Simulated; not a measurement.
# C₂H₅GaO: a spread of methods and bases

Aim: run C₂H₅GaO under a spread of inputs, and see what each costs and gives.

The runs use an electronic-structure code, Gaussian basis; the settings change from run to run.

### 1 The molecule

The structure was relaxed beforehand with PBE0-D4 in a triple-zeta def2 set.

SMILES `C[C](=O)[GaH2]`, 9 atoms, charge 0, spin multiplicity 1.

Atoms are counted from 1 here; the program's logs count them from 0.

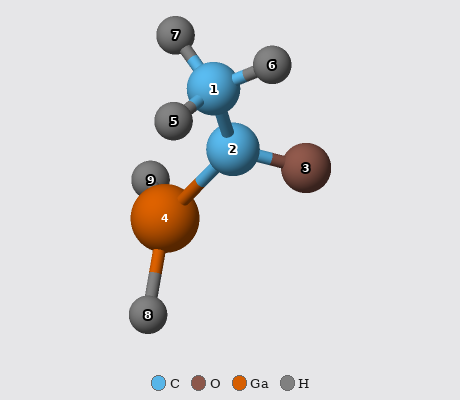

The geometry (carbon blue, oxygen brown, gallium orange, hydrogen grey); atoms are numbered from 1 in the order of the file.

### 2 r2SCAN/aug-cc-pVDZ

Set apart from the defaults: finite nuclei, high accuracy.

Contents of in.yaml:

```yaml
crystal:
  periodic: [false, false, false]
  atoms:
    - {symbol: C, position_ang: [0.400029, 1.280671, -0.591849]}
    - {symbol: C, position_ang: [0.106172, -0.169356, -0.402958]}
    - {symbol: O, position_ang: [0.266752, -0.989713, -1.290417]}
    - {symbol: Ga, position_ang: [-0.567148, -1.318397, 1.082084]}
    - {symbol: H, position_ang: [1.139596, 1.597267, 0.150147]}
    - {symbol: H, position_ang: [0.765949, 1.481593, -1.601005]}
    - {symbol: H, position_ang: [-0.507805, 1.859490, -0.395326]}
    - {symbol: H, position_ang: [0.490255, -2.079956, 1.948439]}
    - {symbol: H, position_ang: [-2.093790, -1.661609, 1.100895]}
basis:
  gaussian: {orbitals: aug-cc-pVDZ, nuclear_model: gaussian}
hamiltonian: {xc: {name: r2SCAN}}
accuracy: high
```

On the command line:

```console
$ dft run in.yaml --threads 2 --pin off --events-out ev --progress --plain --max-ram 4352MiB
```

The log of the run:

```text
Functional definition: r2SCAN
  name "r2SCAN"
  cite "Furness, Kaplan, Ning, Perdew & Sun, J. Phys. Chem. Lett. 11, 8208 (2020) doi:10.1021/acs.jpclett.0c02405"
  cite "Furness, Kaplan, Ning, Perdew & Sun, J. Phys. Chem. Lett. 11, 9248 (2020) doi:10.1021/acs.jpclett.0c03077"
  parent r2scan
  parameter k0 = 0.174
  parameter k1 = 0.065
  parameter a1 = 4.9479
  exchange = r2scan_x(k0 = k0, k1 = k1, a1 = a1)
  correlation = r2scan_c
2994 factors; integrals over basis functions are off by at most 4.6e-9 eV
mean field evaluation 1: about -56567.0714 eV, gradient 6.2e1 eV
mean field evaluation 2: about -56522.4660 eV, gradient 1.3e2 eV
mean field evaluation 4: about -56576.0350 eV, gradient 8.9e0 eV
mean field evaluation 8: about -56576.3273 eV, gradient 3.0e-1 eV
mean field evaluation 16: about -56576.3286 eV, gradient 2.5e-5 eV
mean field -56576.32857816 eV, -2079.1417264347 hartree, gradient 5.4e-8 eV, S^2 0.000000; 0 other end points of the search recorded, 0 dependent functions left out
reference -56576.32858355 eV, -2079.1417266324 hartree; 28, 28 occupied and 122, 122 virtual orbitals, 2994 factors
Total energy: -56576.32858355 eV, -2079.1417266324 hartree
```

Wall time 18 s (2 threads of Arm Neoverse V2, shared host); peak memory 0.65 GiB.

### 3 PBEsol/ANO-RCC-VTZP

Options: D4 dispersion.

Changes to in.yaml since step 2:

```diff
@@ -13,4 +13,4 @@
 basis:
-  gaussian: {orbitals: aug-cc-pVDZ, nuclear_model: gaussian}
-hamiltonian: {xc: {name: r2SCAN}}
-accuracy: high
+  gaussian: {orbitals: ANO-RCC-VTZP}
+hamiltonian: {xc: {name: PBEsol}, dispersion: d4}
+output: {forces: true}
```

The command is unchanged.

The log of the run, shortened:

```text
Functional definition: PBEsol
  name "PBEsol"
  cite "Perdew et al., Phys. Rev. Lett. 100, 136406 (2008) doi:10.1103/PhysRevLett.100.136406"
  cite "Perdew, Burke & Ernzerhof, Phys. Rev. Lett. 77, 3865 (1996) doi:10.1103/PhysRevLett.77.3865"
  parent pbesol
[...]
1369 factors; their error is unknown
[...]
mean field -57032.21494340 eV, -2095.8952413461 hartree, gradient 3.0e-5 eV, S^2 0.000000; 0 other end points of the search recorded, 0 dependent functions left out
[...]
reference -57032.21502156 eV, -2095.8952442185 hartree; 28, 28 occupied and 175, 175 virtual orbitals, 1369 factors
Total energy: -57032.26867019 eV, -2095.8972157692 hartree
Relativity: scalar
Atom 0 at     0.400029     1.280671    -0.591849 Å, force    -0.065963    -0.288974     0.061162 eV/Å
Atom 1 at     0.106172    -0.169356    -0.402958 Å, force    -0.118292     0.371794     0.539843 eV/Å
Atom 2 at     0.266752    -0.989713    -1.290417 Å, force     0.080619    -0.535490    -0.506364 eV/Å
Atom 3 at    -0.567148    -1.318397     1.082084 Å, force    -0.004425     0.116613     0.070933 eV/Å
Atom 4 at     1.139596     1.597267     0.150147 Å, force     0.182112     0.090605     0.219887 eV/Å
Atom 5 at     0.765949     1.481593    -1.601005 Å, force     0.104121     0.044899    -0.293024 eV/Å
Atom 6 at    -0.507805     1.859490    -0.395326 Å, force    -0.241540     0.158306     0.079816 eV/Å
Atom 7 at     0.490255    -2.079956     1.948439 Å, force    -0.095173     0.041964    -0.127566 eV/Å
Atom 8 at    -2.093790    -1.661609     1.100895 Å, force     0.158540     0.000284    -0.044688 eV/Å
Dipole moment:     0.000029     0.494971     0.240641 e Å
```

It took 7.5 s on 2 threads of Arm Neoverse V2, shared host; peak memory 0.34 GiB.

Largest force 0.741 eV/Å, dipole 2.64 D.

### 4 r2SCANh/cc-pVTZ-DK

Options: atoms shaken by 0.03 Å, finite nuclei, the search for lower states set to light.

Contents of in.yaml:

```yaml
crystal:
  periodic: [false, false, false]
  atoms:
    - {symbol: C, position_ang: [0.390335, 1.287981, -0.608421]}
    - {symbol: C, position_ang: [0.106027, -0.149085, -0.386458]}
    - {symbol: O, position_ang: [0.304242, -1.012518, -1.300894]}
    - {symbol: Ga, position_ang: [-0.593075, -1.281800, 1.101704]}
    - {symbol: H, position_ang: [1.166564, 1.589018, 0.162943]}
    - {symbol: H, position_ang: [0.760053, 1.461796, -1.640737]}
    - {symbol: H, position_ang: [-0.469257, 1.860372, -0.448665]}
    - {symbol: H, position_ang: [0.505182, -2.112217, 1.957046]}
    - {symbol: H, position_ang: [-2.142844, -1.667438, 1.105430]}
basis:
  gaussian: {orbitals: cc-pVTZ-DK, nuclear_model: gaussian}
hamiltonian: {xc: {name: r2SCANh}}
scf: {lower_state_search: light}
```

Launched as before.

The log of the run, shortened:

```text
Functional definition: r2SCANh
  name "r2SCANh"
  cite "Bursch, Neugebauer, Ehlert & Grimme, J. Chem. Phys. 156, 134105 (2022) doi:10.1063/5.0086040"
  cite "Furness, Kaplan, Ning, Perdew & Sun, J. Phys. Chem. Lett. 11, 8208 (2020) doi:10.1021/acs.jpclett.0c02405"
  cite "Furness, Kaplan, Ning, Perdew & Sun, J. Phys. Chem. Lett. 11, 9248 (2020) doi:10.1021/acs.jpclett.0c03077"
  parent r2scan
[...]
1174 factors; their error is unknown
[...]
mean field -57096.97115754 eV, -2098.2749883223 hartree, gradient 5.1e-5 eV, S^2 0.000000; 0 other end points of the search recorded, 0 dependent functions left out
reference -57096.97117045 eV, -2098.2749887969 hartree; 28, 28 occupied and 175, 175 virtual orbitals, 1174 factors
Total energy: -57096.97117045 eV, -2098.2749887969 hartree
Relativity: scalar
```

Run time: 6.5 s. Hardware: 2 threads of Arm Neoverse V2, shared host; peak memory 0.37 GiB.

### 5 BHLYP/x2c-TZVPPall

Contents of in.yaml:

```yaml
crystal:
  periodic: [false, false, false]
  atoms:
    - {symbol: C, position_ang: [0.400029, 1.280671, -0.591849]}
    - {symbol: C, position_ang: [0.106172, -0.169356, -0.402958]}
    - {symbol: O, position_ang: [0.266752, -0.989713, -1.290417]}
    - {symbol: Ga, position_ang: [-0.567148, -1.318397, 1.082084]}
    - {symbol: H, position_ang: [1.139596, 1.597267, 0.150147]}
    - {symbol: H, position_ang: [0.765949, 1.481593, -1.601005]}
    - {symbol: H, position_ang: [-0.507805, 1.859490, -0.395326]}
    - {symbol: H, position_ang: [0.490255, -2.079956, 1.948439]}
    - {symbol: H, position_ang: [-2.093790, -1.661609, 1.100895]}
basis:
  gaussian: {orbitals: x2c-TZVPPall}
hamiltonian: {xc: {name: BHLYP}}
```

The command is unchanged.

The log of the run:

```text
Functional definition: BHLYP
  name "BHLYP"
  cite "Becke, J. Chem. Phys. 98, 1372 (1993) doi:10.1063/1.464304"
  cite "Becke, Phys. Rev. A 38, 3098 (1988) doi:10.1103/PhysRevA.38.3098"
  cite "Lee, Yang & Parr, Phys. Rev. B 37, 785 (1988) doi:10.1103/PhysRevB.37.785"
  parameter a = 0.5
  exchange = (1 - a)*b88_x + a*exact_x
  correlation = lyp_c
1364 factors; their error is unknown
mean field evaluation 1: about -57091.7157 eV, gradient 5.2e1 eV
mean field evaluation 2: about -57086.6347 eV, gradient 7.4e1 eV
mean field evaluation 4: about -57096.9496 eV, gradient 3.8e0 eV
mean field evaluation 8: about -57096.9848 eV, gradient 1.2e-1 eV
mean field evaluation 16: about -57097.3864 eV, gradient 1.4e-4 eV
mean field -57097.38643321 eV, -2098.2902494217 hartree, gradient 1.9e-5 eV, S^2 0.000000; 0 other end points of the search recorded, 0 dependent functions left out
reference -57097.38662462 eV, -2098.2902564562 hartree; 28, 28 occupied and 183, 183 virtual orbitals, 1364 factors
Total energy: -57097.38662462 eV, -2098.2902564562 hartree
Relativity: scalar
```

It took 3.4 s on 2 threads of Arm Neoverse V2, shared host; peak memory 0.37 GiB.

### 6 B2PLYP/cc-pVTZ

Set apart from the defaults: charge +1, multiplicity 2, atoms shaken by 0.03 Å, high accuracy.

Contents of in.yaml:

```yaml
crystal:
  periodic: [false, false, false]
  atoms:
    - {symbol: C, position_ang: [0.442761, 1.295619, -0.587480]}
    - {symbol: C, position_ang: [0.088660, -0.159734, -0.413030]}
    - {symbol: O, position_ang: [0.270215, -1.019605, -1.289659]}
    - {symbol: Ga, position_ang: [-0.555365, -1.318066, 1.107940]}
    - {symbol: H, position_ang: [1.141492, 1.582737, 0.154798]}
    - {symbol: H, position_ang: [0.765809, 1.534368, -1.621415]}
    - {symbol: H, position_ang: [-0.493069, 1.869720, -0.412790]}
    - {symbol: H, position_ang: [0.480807, -2.093888, 1.915230]}
    - {symbol: H, position_ang: [-2.092568, -1.654807, 1.108079]}
basis:
  gaussian: {orbitals: cc-pVTZ}
total_charge: 1
magnetization: {spin_polarized: true, initial_magnetization: 1}
hamiltonian: {xc: {name: B2PLYP}}
accuracy: high
output: {forces: true}
```

Launched as before.

The log of the run, shortened:

```text
Functional definition: B2PLYP
  name "B2PLYP"
  cite "Grimme, J. Chem. Phys. 124, 034108 (2006) doi:10.1063/1.2148954"
  cite "Becke, Phys. Rev. A 38, 3098 (1988) doi:10.1103/PhysRevA.38.3098"
  cite "Lee, Yang & Parr, Phys. Rev. B 37, 785 (1988) doi:10.1103/PhysRevB.37.785"
[...]
3565 factors; integrals over basis functions are off by at most 4.7e-9 eV
[...]
mean field -56553.20424320 eV, -2078.2919227990 hartree, gradient 6.7e-8 eV, S^2 0.764785; 2 other end points of the search recorded, 0 dependent functions left out
12 core orbitals not correlated: weight in the atoms' cores, before any rotation towards them, 1.000 or more for the frozen orbitals, at most 0.000 for the correlated occupied ones
reference -56553.20427138 eV, -2078.2919238346 hartree; 16, 15 occupied and 175, 176 virtual orbitals, 3565 factors
second order -23.41720095 eV of doubles, -0.00000000 eV of singles
[...]
Total energy: -56559.52691564 eV, -2078.5242767254 hartree
Atom 0 at     0.442761     1.295619    -0.587480 Å, force    -1.751272     0.645322    -0.853558 eV/Å
Atom 1 at     0.088660    -0.159734    -0.413030 Å, force     1.929723    -1.771145    -5.032531 eV/Å
Atom 2 at     0.270215    -1.019605    -1.289659 Å, force    -0.899045     2.627495     3.184706 eV/Å
Atom 3 at    -0.555365    -1.318066     1.107940 Å, force    -1.481549    -1.791712     1.384848 eV/Å
Atom 4 at     1.141492     1.582737     0.154798 Å, force     0.767380     0.259203     0.727130 eV/Å
Atom 5 at     0.765809     1.534368    -1.621415 Å, force     0.032274    -0.598018     0.685650 eV/Å
Atom 6 at    -0.493069     1.869720    -0.412790 Å, force     0.488130    -0.284124     0.112475 eV/Å
Atom 7 at     0.480807    -2.093888     1.915230 Å, force     0.578947     0.311036     0.035554 eV/Å
Atom 8 at    -2.092568    -1.654807     1.108079 Å, force     0.335413     0.601943    -0.244274 eV/Å
Dipole moment:     0.132898     0.715699    -0.058806 e Å
```

Wall time 2.1 min (2 threads of Arm Neoverse V2, shared host); peak memory 1.6 GiB.

Largest force 5.673 eV/Å, ⟨S²⟩ 0.765.

### 7 B2PLYP/aug-cc-pVDZ

Options: charge +1, multiplicity 2, atoms shaken by 0.03 Å, a grid of angular degree 47, the search for lower states set to full.

Contents of in.yaml:

```yaml
crystal:
  periodic: [false, false, false]
  atoms:
    - {symbol: C, position_ang: [0.459177, 1.329872, -0.612580]}
    - {symbol: C, position_ang: [0.115480, -0.247781, -0.437277]}
    - {symbol: O, position_ang: [0.303722, -0.967970, -1.366385]}
    - {symbol: Ga, position_ang: [-0.563837, -1.316345, 1.111560]}
    - {symbol: H, position_ang: [1.180574, 1.607262, 0.165679]}
    - {symbol: H, position_ang: [0.838366, 1.445878, -1.544431]}
    - {symbol: H, position_ang: [-0.461284, 1.835573, -0.369420]}
    - {symbol: H, position_ang: [0.427561, -2.028436, 1.954599]}
    - {symbol: H, position_ang: [-2.125904, -1.656162, 1.048030]}
basis:
  gaussian: {orbitals: aug-cc-pVDZ, final_grid: {core_spheres: 20, valence_spheres: 16, degree: 47}}
total_charge: 1
magnetization: {spin_polarized: true, initial_magnetization: 1}
hamiltonian: {xc: {name: B2PLYP}}
scf: {lower_state_search: full}
```

Launched as before.

The log of the run, shortened:

```text
Functional definition: B2PLYP
  name "B2PLYP"
  cite "Grimme, J. Chem. Phys. 124, 034108 (2006) doi:10.1063/1.2148954"
  cite "Becke, Phys. Rev. A 38, 3098 (1988) doi:10.1103/PhysRevA.38.3098"
  cite "Lee, Yang & Parr, Phys. Rev. B 37, 785 (1988) doi:10.1103/PhysRevB.37.785"
[...]
1524 factors; integrals over basis functions are off by at most 6.3e-4 eV
[...]
mean field -56550.18459172 eV, -2078.1809526540 hartree, gradient 5.9e-6 eV, S^2 0.764869; 5 other end points of the search recorded, 0 dependent functions left out
12 core orbitals not correlated: weight in the atoms' cores, before any rotation towards them, 1.000 or more for the frozen orbitals, at most 0.000 for the correlated occupied ones
reference -56550.18477527 eV, -2078.1809593991 hartree; 16, 15 occupied and 122, 123 virtual orbitals, 1524 factors
second order -18.38161348 eV of doubles, -0.00000000 eV of singles
Total energy: -56555.14781091 eV, -2078.3633475948 hartree
```

Run time: 42 s. Hardware: 2 threads of Arm Neoverse V2, shared host; peak memory 0.9 GiB.

⟨S²⟩ 0.765.

### 8 BHLYP/cc-pVTZ-DK

This run has charge +1, multiplicity 2, atoms shaken by 0.15 Å, D3(BJ) with three-body dispersion, relativity set to none.

Contents of in.yaml:

```yaml
crystal:
  periodic: [false, false, false]
  atoms:
    - {symbol: C, position_ang: [0.420846, 1.405375, -0.682477]}
    - {symbol: C, position_ang: [0.190988, -0.015758, -0.267084]}
    - {symbol: O, position_ang: [0.379784, -1.080456, -1.497165]}
    - {symbol: Ga, position_ang: [-0.735158, -1.522062, 0.927160]}
    - {symbol: H, position_ang: [0.884138, 1.489320, 0.251978]}
    - {symbol: H, position_ang: [0.744682, 1.759164, -1.433785]}
    - {symbol: H, position_ang: [-0.461108, 1.612757, -0.370141]}
    - {symbol: H, position_ang: [0.530138, -2.210726, 1.914013]}
    - {symbol: H, position_ang: [-1.887723, -1.785482, 0.947711]}
basis:
  gaussian: {orbitals: cc-pVTZ-DK}
total_charge: 1
magnetization: {spin_polarized: true, initial_magnetization: 1}
hamiltonian: {xc: {name: BHLYP}, dispersion: d3bjatm, pseudopotentials: {relativity: none}}
output: {forces: true}
```

Launched as before.

The log of the run, shortened:

```text
Functional definition: BHLYP
  name "BHLYP"
  cite "Becke, J. Chem. Phys. 98, 1372 (1993) doi:10.1063/1.464304"
  cite "Becke, Phys. Rev. A 38, 3098 (1988) doi:10.1103/PhysRevA.38.3098"
  cite "Lee, Yang & Parr, Phys. Rev. B 37, 785 (1988) doi:10.1103/PhysRevB.37.785"
[...]
1321 factors; their error is unknown
[...]
mean field -56265.63594351 eV, -2067.7239827063 hartree, gradient 1.1e-5 eV, S^2 0.765251; 2 other end points of the search recorded, 0 dependent functions left out
[...]
reference -56265.63611761 eV, -2067.7239891041 hartree; 28, 27 occupied and 175, 176 virtual orbitals, 1321 factors
WARN: the results are in doubt because the basis set is contracted for relativity, which is off
Total energy: -56265.84995689 eV, -2067.7318475528 hartree
Atom 0 at     0.420846     1.405375    -0.682477 Å, force    -0.410062    -9.754888     9.448045 eV/Å
Atom 1 at     0.190988    -0.015758    -0.267084 Å, force     0.454441    -4.335869    -6.998558 eV/Å
Atom 2 at     0.379784    -1.080456    -1.497165 Å, force    -0.387929     4.448097     5.047801 eV/Å
Atom 3 at    -0.735158    -1.522062     0.927160 Å, force     5.244027     0.407620     1.247633 eV/Å
Atom 4 at     0.884138     1.489320     0.251978 Å, force     1.912075     1.977210     1.458489 eV/Å
Atom 5 at     0.744682     1.759164    -1.433785 Å, force     4.498614     3.913126    -9.963508 eV/Å
Atom 6 at    -0.461108     1.612757    -0.370141 Å, force    -6.317765     2.883247     1.514027 eV/Å
Atom 7 at     0.530138    -2.210726     1.914013 Å, force    -1.357027     1.241304    -1.734635 eV/Å
Atom 8 at    -1.887723    -1.785482     0.947711 Å, force    -3.636372    -0.779847    -0.019294 eV/Å
Dipole moment:     0.009273     0.840758    -0.043945 e Å
In doubt: the basis set is contracted for relativity, which is off
```

It took 24 s on 2 threads of Arm Neoverse V2, shared host; peak memory 0.93 GiB.

Largest force 13.586 eV/Å, ⟨S²⟩ 0.765. The log holds a warning on this run.

### 9 PBE-QIDH/aug-pcseg-2

This run has unrestricted orbitals, finite nuclei.

Contents of in.yaml:

```yaml
crystal:
  periodic: [false, false, false]
  atoms:
    - {symbol: C, position_ang: [0.400029, 1.280671, -0.591849]}
    - {symbol: C, position_ang: [0.106172, -0.169356, -0.402958]}
    - {symbol: O, position_ang: [0.266752, -0.989713, -1.290417]}
    - {symbol: Ga, position_ang: [-0.567148, -1.318397, 1.082084]}
    - {symbol: H, position_ang: [1.139596, 1.597267, 0.150147]}
    - {symbol: H, position_ang: [0.765949, 1.481593, -1.601005]}
    - {symbol: H, position_ang: [-0.507805, 1.859490, -0.395326]}
    - {symbol: H, position_ang: [0.490255, -2.079956, 1.948439]}
    - {symbol: H, position_ang: [-2.093790, -1.661609, 1.100895]}
basis:
  gaussian: {orbitals: aug-pcseg-2, nuclear_model: gaussian}
magnetization: {spin_polarized: true, initial_magnetization: 0}
hamiltonian: {xc: {name: PBE-QIDH}}
output: {forces: true}
```

The command is unchanged.

The log of the run, shortened:

```text
Functional definition: PBE-QIDH
  name "PBE-QIDH"
  cite "Brémond, Sancho-García, Pérez-Jiménez & Adamo, J. Chem. Phys. 141, 031101 (2014) doi:10.1063/1.4890314"
  cite "Perdew, Burke & Ernzerhof, Phys. Rev. Lett. 77, 3865 (1996) doi:10.1103/PhysRevLett.77.3865"
[...]
1909 factors; integrals over basis functions are off by at most 9.1e-4 eV
[...]
mean field -56551.68171449 eV, -2078.2359709009 hartree, gradient 7.9e-6 eV, S^2 0.000000; 0 other end points of the search recorded, 0 dependent functions left out
12 core orbitals not correlated: weight in the atoms' cores, before any rotation towards them, 1.000 or more for the frozen orbitals, at most 0.000 for the correlated occupied ones
reference -56551.68173413 eV, -2078.2359716227 hartree; 16, 16 occupied and 284, 284 virtual orbitals, 1909 factors
second order -22.51278990 eV of doubles, -0.00000000 eV of singles
[...]
Total energy: -56559.18599743 eV, -2078.5117482124 hartree
Atom 0 at     0.400029     1.280671    -0.591849 Å, force     0.026235     0.130067    -0.017780 eV/Å
Atom 1 at     0.106172    -0.169356    -0.402958 Å, force    -0.076386     0.028099     0.245200 eV/Å
Atom 2 at     0.266752    -0.989713    -1.290417 Å, force     0.012557    -0.018124    -0.047382 eV/Å
Atom 3 at    -0.567148    -1.318397     1.082084 Å, force     0.026318    -0.055306    -0.107628 eV/Å
Atom 4 at     1.139596     1.597267     0.150147 Å, force    -0.134720    -0.074621    -0.147477 eV/Å
Atom 5 at     0.765949     1.481593    -1.601005 Å, force    -0.070803    -0.043993     0.193270 eV/Å
Atom 6 at    -0.507805     1.859490    -0.395326 Å, force     0.167942    -0.122505    -0.046866 eV/Å
Atom 7 at     0.490255    -2.079956     1.948439 Å, force    -0.114209     0.100857    -0.080960 eV/Å
Atom 8 at    -2.093790    -1.661609     1.100895 Å, force     0.163067     0.055526     0.009622 eV/Å
Dipole moment:    -0.029546     0.475642     0.321228 e Å
```

It took 93 s on 2 threads of Arm Neoverse V2, shared host; peak memory 1.8 GiB.

Largest force 0.258 eV/Å, dipole 2.76 D, ⟨S²⟩ 0.000.

### 10 The runs in one table

| level | charge | multiplicity | geometry | functions | energy (eV) | time |
| --- | --- | --- | --- | --- | --- | --- |
| r2SCAN/aug-cc-pVDZ | 0 | 1 | relaxed | 150 | -56576.329 | 18 s |
| PBEsol/ANO-RCC-VTZP | 0 | 1 | relaxed | 203 | -57032.269 | 7.5 s |
| r2SCANh/cc-pVTZ-DK | 0 | 1 | shaken | 203 | -57096.971 | 6.5 s |
| BHLYP/x2c-TZVPPall | 0 | 1 | relaxed | 211 | -57097.387 | 3.4 s |
| B2PLYP/cc-pVTZ | 1 | 2 | shaken | 203 | -56559.527 | 2.1 min |
| B2PLYP/aug-cc-pVDZ | 1 | 2 | shaken | 150 | -56555.148 | 42 s |
| BHLYP/cc-pVTZ-DK | 1 | 2 | shaken | 203 | -56265.850 | 24 s |
| PBE-QIDH/aug-pcseg-2 | 0 | 1 | relaxed | 312 | -56559.186 | 93 s |

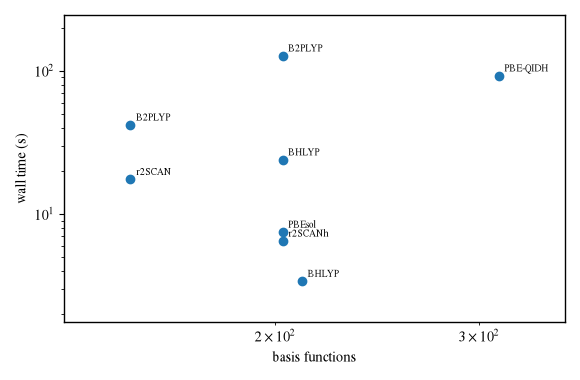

Wall time against the number of basis functions (shared host).

### 11 Summary of results

| quantity | value |
| --- | --- |
| runs | 8 |
| quickest | BHLYP/x2c-TZVPPall, 3.4 s |
| slowest | B2PLYP/cc-pVTZ, 2.1 min |
| spread of total energies, same state and geometry | 538.2 eV |
| dipole, same state and geometry | 2.64 to 2.76 D |

**Reading.** B2PLYP/cc-pVTZ took 37 times as long as BHLYP/x2c-TZVPPall. The jobs differ in tasks and options as well as level. The totals spread over 538 eV; they can't be compared across methods or bases. Some of these runs are scalar-relativistic and others not, which shifts the totals of all-electron atoms past neon by eV; core potentials, where a basis has them, take the core out of the total altogether. At the PBE0-D4/def2-TZVP geometry and in the same state, runs without warnings or point charges leave forces up to 0.74 eV/Å (PBEsol/ANO-RCC-VTZP).
